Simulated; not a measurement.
# One crystal, many levels of theory: InSe (layers cut from the bulk crystal), part 2 of 2

Aim: the gap of InSe (layers cut from the bulk crystal) at several levels of theory on one structure, with the time that each takes.

Density functionals, hybrids and G0W0, plane waves, PAW. Known limits of the many-body steps: finite bands, screening cutoff and k mesh; no spin-orbit coupling in G0W0; d shells not analysed; screening cutoff under 40 eV in some runs.

So far. Step 5 (HSE06 on the 6×6×1 mesh): Over mesh and listed points the gap is 2.402 eV, from k = (0.100, 0.100, 0.000) to k = Γ. The least direct gap found is 2.459 eV, at k = Γ. On the 6×6×1 mesh alone the same run gives 2.405 eV, so that mesh misses an edge of HSE06: 2.405 − 2.402 = +0.003 eV. HSE06 against PBE: 2.402 − 1.622 = +0.780 eV, with the same mesh, files and cutoff, and both edges at the same k points. The program's warnings for this run: xc potential rough in thin density.

In doubt: masses and optical values from hybrid runs of this build are listed as unsure (step 8), which bears on the screening that GW takes from such a start.

## 7. G0W0@PBE, 6×6×1 mesh, 776 empty bands, screening to 80 eV

G0W0 replaces the xc potential by a self-energy built once from the orbitals of the start. Levels are corrected in the window of bands that the input names, at points of the mesh.

This step: G0W0 on PBE, plane waves, PAW.

input.yaml

```yaml
crystal:
  lattice:
    - [4.0283038166, 0.0, 0.0]
    - [-2.0141519083, 3.4886134394, 0.0]
    - [0.0, 0.0, 34.0]
  atoms:
    - { symbol: Se, position: [0.3333333333, 0.6666666667, 0.4208363843] }
    - { symbol: In, position: [0.6666666667, 0.3333333333, 0.4589065086] }
    - { symbol: In, position: [0.6666666667, 0.3333333333, 0.5410934914] }
    - { symbol: Se, position: [0.3333333333, 0.6666666667, 0.5791636157] }
  periodic: [true, true, false]
kpoints:
  mp_grid: { grid: [6, 6, 1] }
hamiltonian:
  xc: pbe
  pseudopotentials: { kind: paw, paw: { folder: "./paw" } }
scf:
  occupations: { method: fixed }
  convergence: { dr2_threshold: 1.0e-10 }
gw:
  n_empty_bands: 776
  ecut_chi: 80.0
  qp_bands: [v2, c2]
  qp_kpoints: band_edges
  screening: { model: contour_deformation }
```

On the command line:

```console
$ dft run input.yaml --threads 3 --pin off --max-ram 92160MiB --backend cuda --events-out ev --progress --plain --runs-dir out --devices 1 --max-vram 13GiB
```

Numbers of over 12 decimals in the logs are rounded to 6 here.

Log:

```text
GPUs: using 1 of 1 available (devices: 1).
[...]
GPU FFT provider: cuFFT
GPU libraries: cuBLAS 13.8.2, cuFFT 12.4.0, cuSOLVER 12.3.4
Crystal: 4 atoms, lattice volume = 477.809 Å³
Basis set: ecut = 420 eV, 9353 PW (Γ)
Bands: 35, of which v1, the nominal top of the filled ones, is band 29 counted from 1 (28 counted from 0)
Symmetry: 12 space group operations
[...]
k-points: 7 of 36 (time reversal used)
[...]
1    31     -2.4829    -7.4189    -3.6081   -11.5023  0.7685    -2.0013    -2.0076  root
[...]
6    28     -7.2468   -16.8304     2.1565   -13.9286  0.7078    -8.0163    -7.9921  root
     6    29     -7.0580   -14.8617     1.2744   -12.7882  0.7465    -7.8762    -7.8571  root
     6    30     -3.4144    -6.9349    -3.0815   -10.3081  0.7731    -3.1209    -3.1227  root
     6    31     -2.8805   -10.4005    -3.5382   -14.5839  0.7587    -2.2248    -2.2354  root
[key lines of the parts left out:]
SCF converged after 11 iterations
Free energy (F): -22136.077138 eV
Fermi energy:    -5.989989 eV
```

Run time: 53 s. Hardware: 1 × NVIDIA H100 80GB HBM3 (shared by 6 runs) with 3 threads of AMD EPYC 7R13 (Zen 3), shared host; peak memory 2.9 GiB; 49 s of CPU time.

Numbers from this step:

| Item | Value |
| --- | --- |
| bands summed | 805 |
| plane waves in the screening matrix | 727 |
| G0W0 gap over the corrected points | 2.831 eV |
| k of the valence top | 0, 0.1667, 0 |
| k of the conduction bottom | 0, 0, 0 |
| starting gap on the mesh | 1.625 eV |
| Z at the valence top | 0.7435 |
| Z at the conduction bottom | 0.7723 |
| least direct G0W0 gap over the corrected points | 2.899 eV |

Over 6 of 7 irreducible mesh points the G0W0 gap is 2.831 eV, from k = (0.000, 0.167, 0.000) to k = Γ. The PBE gap of this run on the mesh is 1.625 eV. The two states that bound the G0W0 gap lie that far apart at the start, so the correction of the gap is 2.831 − 1.625 = +1.206 eV.

## 8. G0W0@HSE06, 6×6×1 mesh, 360 empty bands, screening to 48 eV

This step: G0W0 on HSE06, plane waves, PAW.

Edit input.yaml of step 7 so:

```diff
@@ -14,3 +14,3 @@
 hamiltonian:
-  xc: pbe
+  xc: hse06
   pseudopotentials: { kind: paw, paw: { folder: "./paw" } }
@@ -18,6 +18,5 @@
   occupations: { method: fixed }
-  convergence: { dr2_threshold: 1.0e-10 }
 gw:
-  n_empty_bands: 776
-  ecut_chi: 80.0
+  n_empty_bands: 360
+  ecut_chi: 48.0
   qp_bands: [v2, c2]
```

Log:

```text
GPUs: using 1 of 1 available (devices: 1).
[...]
GPU FFT provider: cuFFT
GPU libraries: cuBLAS 13.8.2, cuFFT 12.4.0, cuSOLVER 12.3.4
Crystal: 4 atoms, lattice volume = 477.809 Å³
Basis set: ecut = 420 eV, 9353 PW (Γ)
Bands: 35, of which v1, the nominal top of the filled ones, is band 29 counted from 1 (28 counted from 0)
Symmetry: 12 space group operations
[...]
k-points: 7 of 36 (time reversal used)
[...]
1    30     -3.1788   -10.1501    -2.8334   -13.7234  0.7990    -2.4305    -2.4389  root
     1    31     -2.2315    -7.0431    -3.2407   -10.8269  0.8034    -1.6836    -1.6884  root
[...]
6    28     -7.9831   -16.8353     2.0784   -14.5680  0.7532    -8.1728    -8.1719  root
     6    29     -7.6704   -14.8418     1.3046   -13.2124  0.7843    -7.9970    -7.9952  root
     6    30     -3.3624    -6.5906    -2.8326    -9.8338  0.8062    -2.9494    -2.9519  root
     6    31     -2.5403    -9.9832    -3.1129   -13.8775  0.7960    -1.7485    -1.7589  root
[key lines of the parts left out:]
Free energy (F): -22147.097382 eV
Fermi energy:    -6.540153 eV
```

The job ended after 96 s (1 × NVIDIA H100 80GB HBM3 (shared by 6 runs) with 3 threads; peak memory 2.5 GiB).

Numbers from this step:

```
bands summed                                    : 389
plane waves in the screening matrix             : 351
G0W0 gap over the corrected points              : 3.308 eV
k of the valence top                            : 0, 0.1667, 0
k of the conduction bottom                      : 0, 0, 0
starting gap on the mesh                        : 2.405 eV
Z at the valence top                            : 0.7836
Z at the conduction bottom                      : 0.8087
least direct G0W0 gap over the corrected points : 3.381 eV
```

Over 6 of 7 irreducible mesh points the G0W0 gap is 3.308 eV, from k = (0.000, 0.167, 0.000) to k = Γ. The HSE06 gap of this run on the mesh is 2.405 eV. The two states that bound the G0W0 gap lie that far apart at the start, so the correction of the gap is 3.308 − 2.405 = +0.903 eV. G0W0@HSE06 against G0W0@PBE with 389 bands (a further run, in the table below): 3.308 − 2.818 = +0.490 eV, with the same mesh, files and cutoffs, and both edges at the same k points.

## 9. The ladder

Each gap is the least one over the points named; times are wall times on shared hosts, not benchmarks. A G0W0 time includes the run's own self-consistent start. Runs with listed points see these and the mesh alone, so an edge that moves elsewhere is missed. Rows marked * are further runs, not shown as steps, whose inputs differ from the G0W0 step on the same start in the columns given; solver thresholds can differ too.

```tsv
level	mesh	files, cutoff	bands summed, screening	points	gap (eV)	valence top	conduction bottom	least direct gap (eV)	time
PBE	6×6×1	soft_1 PAW, 420 eV	-	mesh and path	1.622	(0.100, 0.100, 0.000)	Γ	1.693	25 s
PBE+SOC	6×6×1	soft_1 PAW, 420 eV	-	mesh and path	1.599	(0.067, 0.067, 0.000)	Γ	1.634	23 s
r2SCAN	6×6×1	soft_1 PAW, 500 eV	-	mesh and listed points	2.048	(0.100, 0.100, 0.000)	Γ	2.103	18 s
HSE06	6×6×1	soft_1 PAW, 420 eV	-	mesh and listed points	2.402	(0.100, 0.100, 0.000)	Γ	2.459	59 s
PBE0	6×6×1	soft_1 PAW, 420 eV	-	mesh and listed points	3.054	(0.100, 0.100, 0.000)	Γ	3.115	44 s
G0W0@PBE*	6×6×1	soft_1 PAW, 420 eV	156, 24 eV	6 of 7 irreducible mesh points	2.834	(0.000, 0.167, 0.000)	Γ	2.939	31 s
G0W0@PBE*	6×6×1	soft_1 PAW, 420 eV	389, 48 eV	6 of 7 irreducible mesh points	2.818	(0.000, 0.167, 0.000)	Γ	2.898	44 s
G0W0@PBE	6×6×1	soft_1 PAW, 420 eV	805, 80 eV	6 of 7 irreducible mesh points	2.831	(0.000, 0.167, 0.000)	Γ	2.899	53 s
G0W0@PBE*	6×6×1	soft_1 PAW, 420 eV	1455, 120 eV	6 of 7 irreducible mesh points	2.820	(0.000, 0.167, 0.000)	Γ	2.882	87 s
G0W0@PBE*	9×9×1	soft_1 PAW, 420 eV	389, 48 eV	10 of 12 irreducible mesh points	2.874	(0.111, 0.111, 0.000)	Γ	2.960	63 s
G0W0@PBE*	3×3×1	soft_1 PAW, 420 eV	389, 48 eV	2 of 3 irreducible mesh points	2.290	Γ	Γ	2.290	28 s
G0W0@HSE06	6×6×1	soft_1 PAW, 420 eV	389, 48 eV	6 of 7 irreducible mesh points	3.308	(0.000, 0.167, 0.000)	Γ	3.381	96 s
```

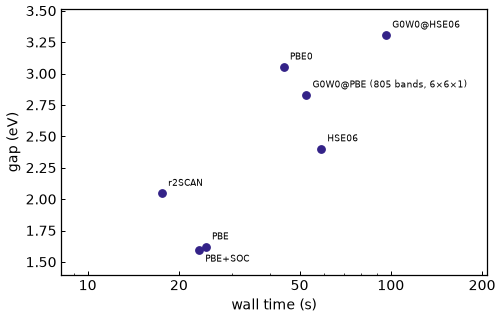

Gap against wall time for the runs shown as steps.

## 10. Results

* PBE, over mesh and path: 1.622 eV
* PBE+SOC, over mesh and path: 1.599 eV
* r2SCAN, over mesh and listed points: 2.048 eV
* HSE06, over mesh and listed points: 2.402 eV
* PBE0, over mesh and listed points: 3.054 eV
* G0W0@PBE (805 bands, 6×6×1), over 6 of 7 irreducible mesh points: 2.831 eV
* G0W0@HSE06, over 6 of 7 irreducible mesh points: 3.308 eV
* known limits: finite bands, screening cutoff and k mesh; no spin-orbit coupling in G0W0; d shells not analysed; screening cutoff under 40 eV in some runs

What this shows: The rows run from 1.599 eV (PBE+SOC) to 3.308 eV (G0W0@HSE06). They differ in mesh, plane-wave cutoff, bands and screening cutoff of G0W0 and the points over which the gap was sought as well as in level, so only pairs that share these are like for like. HSE06 against PBE: 2.402 − 1.622 = +0.780 eV, with the same mesh, files and cutoff, and both edges at the same k points. PBE0 against HSE06: 3.054 − 2.402 = +0.652 eV, with the same mesh, files and cutoff, and both edges at the same k points. G0W0@HSE06 against G0W0@PBE with 389 bands: 3.308 − 2.818 = +0.490 eV, with the same mesh, files and cutoffs, and both edges at the same k points. G0W0@PBE (805 bands, 6×6×1) moves the gap of its own start on the mesh by 2.831 − 1.625 = +1.206 eV, between the same two levels. Over mesh and path, PBE puts the valence top at k = (0.100, 0.100, 0.000), where no G0W0 correction was computed. The G0W0 gap over the whole zone is therefore not known from this run; at its settings it can only be equal to or under the 2.831 eV found, and no correction is carried over from another point. For the start itself the gap is 1.622 eV over mesh and path and 1.625 eV on the mesh of the G0W0 run. G0W0@HSE06 moves the gap of its own start on the mesh by 3.308 − 2.405 = +0.903 eV, between the same two levels. Over mesh and listed points, HSE06 puts the valence top at k = (0.100, 0.100, 0.000), where no G0W0 correction was computed. The G0W0 gap over the whole zone is therefore not known from this run; at its settings it can only be equal to or under the 3.308 eV found, and no correction is carried over from another point. For the start itself the gap is 2.402 eV over mesh and listed points and 2.405 eV on the mesh of the G0W0 run. What spin-orbit coupling does to the G0W0 levels was not computed, so no sum with the G0W0 gap is formed. For G0W0@PBE: from 156 bands and 24 eV to 1455 bands and 120 eV the gap moves by 2.820 − 2.834 = −0.014 eV (rung by rung 2.834, 2.818, 2.831, 2.820 eV); bands and screening cutoff rise together, so their parts are not told apart. The gap turns back along the series (2.834, 2.818, 2.831, 2.820 eV), so no line is drawn and the limit is not known. The other G0W0 rows are shown at one basis each (389 bands), so their distance from the limit is not known here. With the 9×9×1 mesh in place of the 6×6×1 mesh and all else as in the G0W0@PBE row with 389 bands, the gap differs by 2.874 − 2.818 = +0.056 eV, and that of the start by 1.627 − 1.624 = +0.003 eV; an edge lies at another k point, so this need not be the shift of one pair of states. With the 3×3×1 mesh in place of the 6×6×1 mesh and all else as in the G0W0@PBE row with 389 bands, the gap differs by 2.290 − 2.818 = −0.528 eV, and that of the start by 1.686 − 1.624 = +0.062 eV; an edge lies at another k point, so this need not be the shift of one pair of states. For the further run with 389 bands on the 3×3×1 mesh, the program warns: eigensolver not converged. The G0W0 runs are scalar-relativistic. One-shot GW is known to converge slowly in bands for compounds with shallow d shells. The cell holds In; the filling of the d shell and its place against the gap were not analysed here. G0W0 is shown with one set of atomic data (soft_1 PAW), so the error from the files is not known here. A screening cutoff under 40 eV is crude: G0W0@PBE with 156 bands at 24 eV.

[Paths, hosts, dates, memory and timing lines, banners, echoed tables and standing remarks are left out of the program output.]

[Logs are printed without paths, hosts, clocks, repeated set-up lines and the standing remarks that a program may print on its own settings, such as how far it seeks lower states.]

[Runs of the session that timed out or met a known fault of the program may be left out.]

[Cells called generated may have been cut or substituted from an entry of the Crystallography Open Database or the Materials Project.]

[Hosts, paths, dates, database ids (printed as entryN), source tags and the programs' standing remarks are cut or masked in the printed files.]
